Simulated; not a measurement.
**Molecular dynamics, with input and output: C3H9ClMoO4 (part 1 of 2)**

- system: C3H9ClMoO4, SMILES C[O][Mo](=[O])([Cl])([O]C)[O]C
- method: RKS PBE/def2-SVP

The geometry comes from this level: PBE0-D4/def2-TZVP. Figures and captions count atoms from 1; the log counts them from 0 in places.

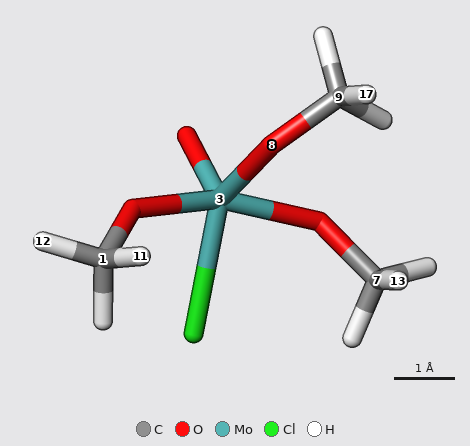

**Figure 1.** The starting structure (stick view, seen at a tilt; atoms are numbered from 1 in the order of the input). Sticks mark near contacts. Bond lengths as drawn: Cl–Mo 2.36 Å, C–H 1.09 to 1.10 Å, C–O 1.39 to 1.40 Å and Mo–O 1.66 to 1.88 Å.

Input
```yaml
crystal:
  periodic: [false, false, false]
  atoms:
    - {symbol: C, position_ang: [1.923384, -0.730249, -2.296867]}
    - {symbol: O, position_ang: [0.567737, -0.727098, -1.981108]}
    - {symbol: Mo, position_ang: [-0.597125, 0.082736, -0.797091]}
    - {symbol: O, position_ang: [-2.068603, -0.194971, -1.512152]}
    - {symbol: Cl, position_ang: [0.451286, 2.068953, -1.515104]}
    - {symbol: O, position_ang: [-1.159670, 1.141706, 0.633492]}
    - {symbol: C, position_ang: [-0.552066, 2.004652, 1.544665]}
    - {symbol: O, position_ang: [-0.186785, -1.265998, 0.443248]}
    - {symbol: C, position_ang: [-0.882847, -1.644270, 1.600760]}
    - {symbol: H, position_ang: [2.261916, 0.297597, -2.470122]}
    - {symbol: H, position_ang: [2.504901, -1.165915, -1.477473]}
    - {symbol: H, position_ang: [2.074154, -1.322159, -3.202398]}
    - {symbol: H, position_ang: [0.219351, 1.487485, 2.126945]}
    - {symbol: H, position_ang: [-0.084750, 2.835727, 1.005332]}
    - {symbol: H, position_ang: [-1.314778, 2.394531, 2.222925]}
    - {symbol: H, position_ang: [-1.302018, -0.769647, 2.109882]}
    - {symbol: H, position_ang: [-0.189854, -2.157634, 2.271832]}
    - {symbol: H, position_ang: [-1.701834, -2.323945, 1.345034]}
basis:
  gaussian: {orbitals: def2-SVP}
hamiltonian: {xc: {name: PBE}}
md: {timestep: 1 fs, n_steps: 20, ensemble: nvt_nose_hoover, temperature: 700, initial_velocities: maxwell_boltzmann, seed: 910}
```

Hardware: 4 CPU threads, shared host.

Command:
```bash
dft run in.yaml --threads 4 --pin off --events-out ev --progress --plain --max-ram 46080MiB --backend cuda --devices 0, --max-vram 37GiB
```

The program's output
```
Functional definition: PBE
  name "PBE"
  cite "Perdew, Burke & Ernzerhof, Phys. Rev. Lett. 77, 3865 (1996) doi:10.1103/PhysRevLett.77.3865"
  parent pbe
  parameter kappa = 0.804
  parameter beta = 0.06672455060314922
  exchange = pbe_x(kappa = kappa, mu = beta*pi^2/3)
  correlation = pbe_c(beta = beta)
2066 factors; their error is unknown
mean field evaluation 1: about -25774.4837 eV, gradient 1.1e2 eV
mean field evaluation 2: about -25502.3384 eV, gradient 3.4e2 eV
mean field evaluation 4: about -25794.5464 eV, gradient 5.3e1 eV
mean field evaluation 8: about -25799.6351 eV, gradient 5.9e0 eV
mean field evaluation 16: about -25799.6237 eV, gradient 5.5e-2 eV
mean field -25799.62372055 eV, -948.1186841171 hartree, gradient 2.7e-5 eV, S^2 0.000000; 0 other end points of the search recorded, 0 dependent functions left out
the calculation of the forces begins
reference -25799.62378825 eV, -948.1186866051 hartree; 45, 45 occupied and 147, 147 virtual orbitals, 2066 factors
md step     0: t =     0.00 fs  T =   700.0 K  F+E_penalty+E_count = -25799.62372055 eV  E_kin = 1.447712 eV  conserved = -25798.17600856 eV  (38 SCF iters)
these checks for a lower state are left out or cut short: starts, cluster_reference, orbital_swaps, neighbouring_geometries, increment
2066 factors; their error is unknown
mean field evaluation 32: about -25799.4898 eV, gradient 1.2e-5 eV
mean field -25799.48981704 eV, -948.1137632541 hartree, gradient 1.2e-5 eV, S^2 0.000000; 0 other end points of the search recorded, 0 dependent functions left out
[... from here on the field's lines of each further geometry are left out, up to the last ...]
md step     1: t =     1.00 fs  T =   640.6 K  F+E_penalty+E_count = -25799.48981704 eV  E_kin = 1.324854 eV  conserved = -25798.16496621 eV  (37 SCF iters)
md step     2: t =     2.00 fs  T =   542.3 K  F+E_penalty+E_count = -25799.27318140 eV  E_kin = 1.121533 eV  conserved = -25798.15167580 eV  (38 SCF iters)
md step     3: t =     3.00 fs  T =   486.4 K  F+E_penalty+E_count = -25799.16068875 eV  E_kin = 1.005972 eV  conserved = -25798.15481140 eV  (38 SCF iters)
md step     4: t =     4.00 fs  T =   463.2 K  F+E_penalty+E_count = -25799.11950784 eV  E_kin = 0.957998 eV  conserved = -25798.16172558 eV  (37 SCF iters)
md step     5: t =     5.00 fs  T =   428.4 K  F+E_penalty+E_count = -25799.04668297 eV  E_kin = 0.885938 eV  conserved = -25798.16113750 eV  (38 SCF iters)
md step     6: t =     6.00 fs  T =   376.7 K  F+E_penalty+E_count = -25798.93634850 eV  E_kin = 0.779019 eV  conserved = -25798.15794602 eV  (39 SCF iters)
md step     7: t =     7.00 fs  T =   329.1 K  F+E_penalty+E_count = -25798.83464382 eV  E_kin = 0.680628 eV  conserved = -25798.15489562 eV  (39 SCF iters)
md step     8: t =     8.00 fs  T =   313.3 K  F+E_penalty+E_count = -25798.79732603 eV  E_kin = 0.647887 eV  conserved = -25798.15062920 eV  (38 SCF iters)
md step     9: t =     9.00 fs  T =   357.4 K  F+E_penalty+E_count = -25798.88894887 eV  E_kin = 0.739071 eV  conserved = -25798.15146914 eV  (38 SCF iters)
md step    10: t =    10.00 fs  T =   448.3 K  F+E_penalty+E_count = -25799.08830069 eV  E_kin = 0.927180 eV  conserved = -25798.16327454 eV  (39 SCF iters)
md step    11: t =    11.00 fs  T =   511.9 K  F+E_penalty+E_count = -25799.22735335 eV  E_kin = 1.058785 eV  conserved = -25798.17146550 eV  (38 SCF iters)
md step    12: t =    12.00 fs  T =   500.3 K  F+E_penalty+E_count = -25799.19446244 eV  E_kin = 1.034668 eV  conserved = -25798.16353364 eV  (37 SCF iters)
md step    13: t =    13.00 fs  T =   461.2 K  F+E_penalty+E_count = -25799.10190005 eV  E_kin = 0.953776 eV  conserved = -25798.15272066 eV  (37 SCF iters)
md step    14: t =    14.00 fs  T =   459.5 K  F+E_penalty+E_count = -25799.10099183 eV  E_kin = 0.950262 eV  conserved = -25798.15621354 eV  (38 SCF iters)
md step    15: t =    15.00 fs  T =   479.6 K  F+E_penalty+E_count = -25799.14955428 eV  E_kin = 0.991987 eV  conserved = -25798.16402280 eV  (39 SCF iters)
md step    16: t =    16.00 fs  T =   472.2 K  F+E_penalty+E_count = -25799.13269619 eV  E_kin = 0.976622 eV  conserved = -25798.16357924 eV  (37 SCF iters)
md step    17: t =    17.00 fs  T =   430.8 K  F+E_penalty+E_count = -25799.04188635 eV  E_kin = 0.891003 eV  conserved = -25798.15944618 eV  (38 SCF iters)
md step    18: t =    18.00 fs  T =   380.9 K  F+E_penalty+E_count = -25798.93425666 eV  E_kin = 0.787713 eV  conserved = -25798.15612436 eV  (39 SCF iters)
md step    19: t =    19.00 fs  T =   349.9 K  F+E_penalty+E_count = -25798.86627078 eV  E_kin = 0.723718 eV  conserved = -25798.15311864 eV  (42 SCF iters)
the calculation of the forces begins
reference -25798.88463100 eV, -948.0915230771 hartree; 45, 45 occupied and 147, 147 virtual orbitals, 2066 factors
2066 factors; their error is unknown
mean field evaluation 224: about -25798.8846 eV, gradient 9.0e-5 eV
mean field -25798.88456267 eV, -948.0915205659 hartree, gradient 1.7e-5 eV, S^2 0.000000; 1 other end points of the search recorded, 0 dependent functions left out
the calculation of the forces begins
reference -25798.88463100 eV, -948.0915230771 hartree; 45, 45 occupied and 147, 147 virtual orbitals, 2066 factors
md step    20: t =    20.00 fs  T =   358.9 K  F+E_penalty+E_count = -25798.88456267 eV  E_kin = 0.742296 eV  conserved = -25798.15386426 eV  (42 SCF iters)
```

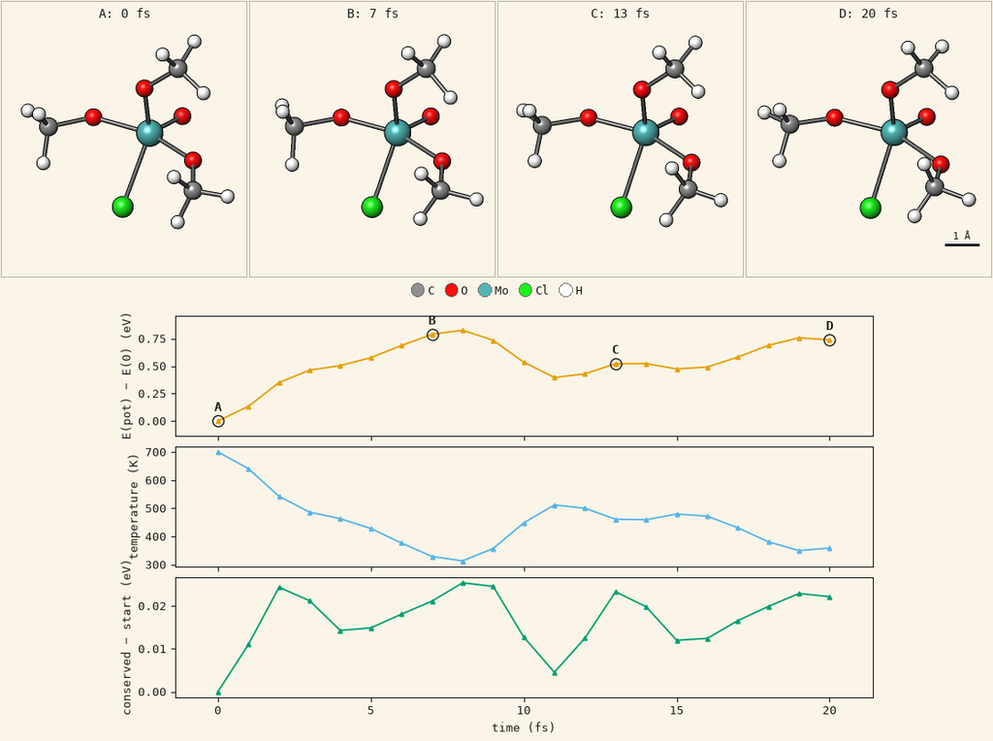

**Figure 2.** Frames of the molecular dynamics (ball-and-stick, seen at a tilt) above the curves, on which the letters mark them. The trajectory kept here has 21 frames over 20 fs. The temperature starts at 700 K, ranges from 313 to 700 K and averages 441 K over the second half. The potential energy ends 0.739 eV above its first value. The conserved quantity stays within 0.025 eV. After an unweighted best fit of the last frame on the first, the root-mean-square displacement is 0.20 Å, and H13 has moved furthest (0.37 Å).

```
Total energy: -25798.88463100 eV, -948.0915230771 hartree
Atom 0 at     1.997305    -0.832768    -2.330596 Å, force     2.424184     0.738134    -0.244607 eV/Å
Atom 1 at     0.700219    -0.740005    -1.940545 Å, force    -1.679412     0.013536    -0.287972 eV/Å
Atom 2 at    -0.603087     0.063222    -0.823425 Å, force    -0.065723     1.927201     0.458582 eV/Å
Atom 3 at    -2.091599    -0.175528    -1.613715 Å, force     0.785658    -0.062727     0.624856 eV/Å
Atom 4 at     0.355156     2.118400    -1.546526 Å, force     0.181027    -0.186115    -0.136240 eV/Å
Atom 5 at    -1.202767     1.285004     0.686840 Å, force     0.490248    -1.448438    -1.415285 eV/Å
Atom 6 at    -0.420224     1.893313     1.684235 Å, force    -2.715869    -0.111788     0.689038 eV/Å
Atom 7 at    -0.192226    -1.211755     0.496902 Å, force    -0.263360    -0.231763     1.158972 eV/Å
Atom 8 at    -0.901234    -1.631421     1.672946 Å, force     0.839791     1.234148     1.284455 eV/Å
Atom 9 at     2.508108     0.170609    -2.508872 Å, force    -0.645945    -0.127422     0.511716 eV/Å
Atom 10 at     2.578560    -1.321920    -1.519340 Å, force     0.205634    -0.107561     0.008829 eV/Å
Atom 11 at     2.301624    -1.330552    -3.302455 Å, force    -1.209746    -0.312705     0.385558 eV/Å
Atom 12 at     0.035881     1.157935     2.328835 Å, force     0.793236    -0.769848     0.564881 eV/Å
Atom 13 at     0.280495     2.617679     1.353938 Å, force     1.391347     0.992619    -1.072865 eV/Å
Atom 14 at    -1.127468     2.478872     2.345696 Å, force     0.233348    -0.277140    -0.247423 eV/Å
Atom 15 at    -1.335318    -0.741113     2.332055 Å, force     1.076251    -1.197706    -1.134859 eV/Å
Atom 16 at    -0.252033    -2.335210     2.324348 Å, force    -0.626173     0.957101    -0.847817 eV/Å
Atom 17 at    -1.774587    -2.145688     1.338057 Å, force    -1.214497    -1.029528    -0.299819 eV/Å
Dipole moment:     0.499804    -0.418974     0.587321 e Å
```

Trajectory as extended XYZ (Å, eV, eV/Å), 12 of the 21 frames kept, from step=0 to step=20
```
18
Properties=species:S:1:pos:R:3:forces:R:3 step=0 time_fs=0.0 energy=-25799.62372 temperature=700.0
C     1.9234   -0.7302   -2.2969   -0.3581  -0.0885   0.0287
O     0.5677   -0.7271   -1.9811    0.2266  -0.3656  -0.4480
Mo   -0.5971    0.0827   -0.7971    0.7930   0.3192   0.1574
O    -2.0686   -0.1950   -1.5122   -1.4318  -0.2849  -0.6642
Cl    0.4513    2.0690   -1.5151    0.2415   0.4442  -0.1581
O    -1.1597    1.1417    0.6335   -0.3711   0.2141   0.4013
C    -0.5521    2.0047    1.5447   -0.2219  -0.2178  -0.1386
O    -0.1868   -1.2660    0.4432    0.2312  -0.3320   0.1902
C    -0.8828   -1.6443    1.6008    0.2300   0.0156  -0.2620
H     2.2619    0.2976   -2.4701    0.2011   0.5818  -0.0919
H     2.5049   -1.1659   -1.4775    0.3634  -0.2336   0.4214
H     2.0742   -1.3222   -3.2024    0.1476  -0.3157  -0.5010
H     0.2194    1.4875    2.1269    0.4257  -0.2315   0.3430
H    -0.0848    2.8357    1.0053    0.2757   0.4685  -0.3037
H    -1.3148    2.3945    2.2229   -0.3752   0.2551   0.4018
H    -1.3020   -0.7696    2.1099   -0.2483   0.4542   0.3005
H    -0.1899   -2.1576    2.2718    0.3295  -0.3023   0.4151
H    -1.7018   -2.3239    1.3450   -0.4588  -0.3809  -0.0917
18
Properties=species:S:1:pos:R:3:forces:R:3 step=2 time_fs=2.0 energy=-25799.27318 temperature=542.3
C     1.9502   -0.7371   -2.2988   -1.3369  -0.2980   1.0692
O     0.5700   -0.7236   -1.9760    0.6277  -0.3731  -0.1399
Mo   -0.5959    0.0790   -0.7998    0.2647   0.3997   0.0841
O    -2.0728   -0.1918   -1.5235   -1.0462  -0.2530  -0.5024
Cl    0.4399    2.0722   -1.5172    0.3125   0.4658  -0.1906
O    -1.1712    1.1476    0.6180    0.0909   0.9229   1.5929
C    -0.5382    2.0058    1.5872    1.7257  -0.5544  -2.0844
O    -0.1918   -1.2568    0.4555    0.4502  -0.3252  -0.4539
C    -0.8828   -1.6365    1.5990   -0.9928  -2.0954  -1.9896
H     2.2428    0.2993   -2.4428    0.5188   0.7138  -0.3747
H     2.5409   -1.1998   -1.4804    0.0487  -0.0156   0.0268
H     1.9587   -1.3539   -3.1751    0.7983  -0.5073  -1.2298
H     0.2683    1.4399    2.1653   -0.6803   0.4033  -0.3282
H     0.0001    2.8343    0.9735   -0.6534  -0.7885   0.8590
H    -1.2844    2.4128    2.2455   -0.7638   0.4429   0.6854
H    -1.2285   -0.7849    2.0862   -1.2759   2.1050   1.3887
H    -0.1995   -2.1392    2.2287    1.1713  -1.0737   1.3041
H    -1.7446   -2.3635    1.3483    0.7404   0.8309   0.2833
18
Properties=species:S:1:pos:R:3:forces:R:3 step=4 time_fs=4.0 energy=-25799.11951 temperature=463.2
C     1.9728   -0.7449   -2.2978   -1.6801  -0.6001   0.2369
O     0.5738   -0.7210   -1.9713    0.9949  -0.3868   0.0745
Mo   -0.5945    0.0755   -0.8025   -0.4300   0.5607  -0.0002
O    -2.0795   -0.1893   -1.5360   -0.5196  -0.1926  -0.2671
Cl    0.4289    2.0760   -1.5195    0.3717   0.4561  -0.2178
O    -1.1825    1.1557    0.6063    0.4274   1.2045   2.2909
C    -0.5193    2.0053    1.6235    1.3996  -0.5476  -2.3720
O    -0.1957   -1.2484    0.4667    0.5497  -0.3357  -0.9066
C    -0.8856   -1.6348    1.5917   -0.8373  -1.3364   0.0484
H     2.2426    0.3255   -2.4292    0.4401  -0.1756  -0.4150
H     2.5787   -1.2341   -1.4821   -0.2843   0.2371  -0.3534
H     1.8734   -1.4019   -3.1900    1.2664   0.3920  -0.2500
H     0.2930    1.4065    2.1924   -1.0852   0.5863  -0.4874
H     0.0615    2.8056    0.9725   -0.9768  -0.9442   1.2322
H    -1.2801    2.4462    2.2916   -0.0140  -0.0030  -0.0146
H    -1.1993   -0.7296    2.1100   -0.7825   0.4007   0.5680
H    -0.1694   -2.1579    2.2309    0.2234  -0.4462   0.5558
H    -1.7616   -2.3735    1.3614    0.9367   1.1309   0.2775
```

The run behind this (18 atoms in its input) took 27 s of wall time on one NVIDIA H100 GPU, with 4 threads of AMD EPYC 7R13. The machine and GPU were shared with other jobs. The program was a development build.
